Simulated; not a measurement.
# How the magnetic order of HfFe₂ melts

HfFe₂ in the cubic space group Fd3̄m; a = 7.019 Å. Classical Heisenberg spins (864 of them), simulated by Monte Carlo with exchange couplings computed with PBEsol.

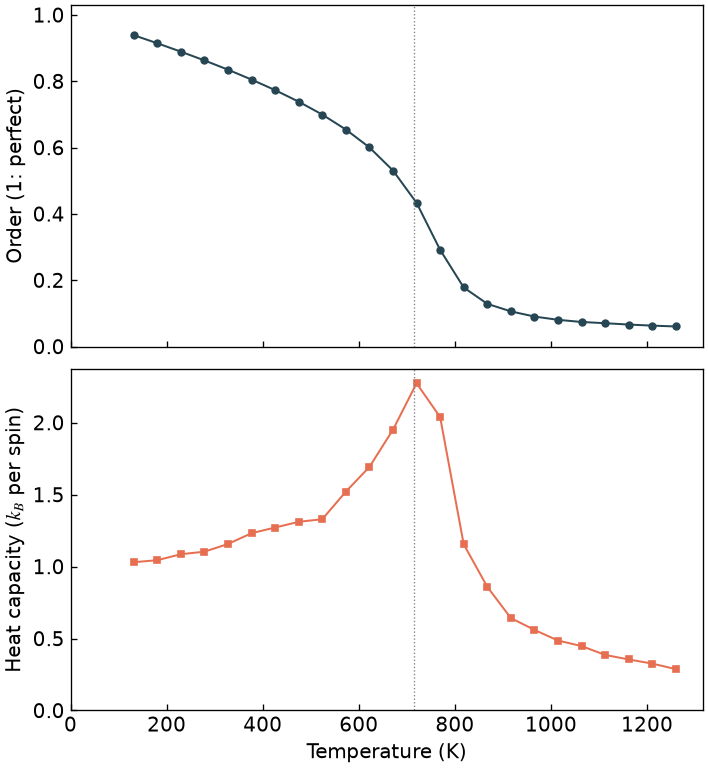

The heat capacity peaks near 715 K, where the ferromagnetic order breaks down; the grid of temperatures makes this uncertain by some 49 K. Mean-field theory with the same couplings puts the transition at 1095 K, about 50 % higher, because it leaves out the fluctuations of neighbouring spins. Couplings and temperature belong to the order that was computed; the real material may order differently. Above the peak a little order remains because the simulated piece of crystal is finite, and the scatter of the points is statistical. Towards low temperature the heat capacity tends to one k_B per spin, not to zero: the spins are classical vectors.

Whether HfFe₂ takes this structure at room conditions isn't tested here.

Cost of the run (SCF, exchange couplings and bands, from a saved state, PBEsol, spin-polarised, HfFe2, 6 atoms, k-mesh 10×10×10, cutoff 420 eV): 41 min of wall time on 4 threads of Arm Neoverse V2, shared host. The earlier runs whose files it reads are not counted.
